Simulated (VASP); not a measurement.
# How the atoms sit in InSe

InSe (space group P6₃/mmc, No. 194), with a = 4.029 Å and c = 17.014 Å. Cell and atoms were relaxed with PBEsol in VASP.

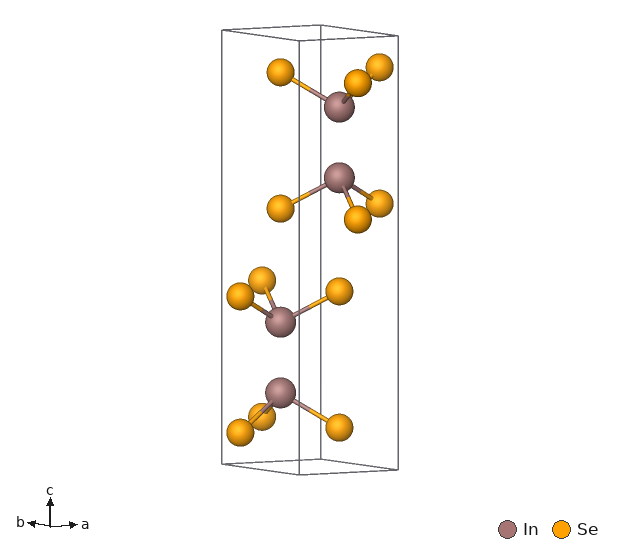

The frame is the conventional cell. Atoms beyond the cell are drawn where they complete the neighbours of those inside.

Around each In lie three Se, 2.66 Å away. Each Se is bound to three In. The bonds drawn link the atoms into layers; none run from one layer to the next.

The conventional cell holds 4 formula units in 239.1 Å³, which makes a density of 5.38 g/cm³.

The run (VASP, cell relaxation, PBEsol, InSe, 8 atoms, k-mesh 5×5×2, cutoff 350 eV) took 73 s on 8 MPI ranks of AMD EPYC 7R43 (Zen 3), shared host.
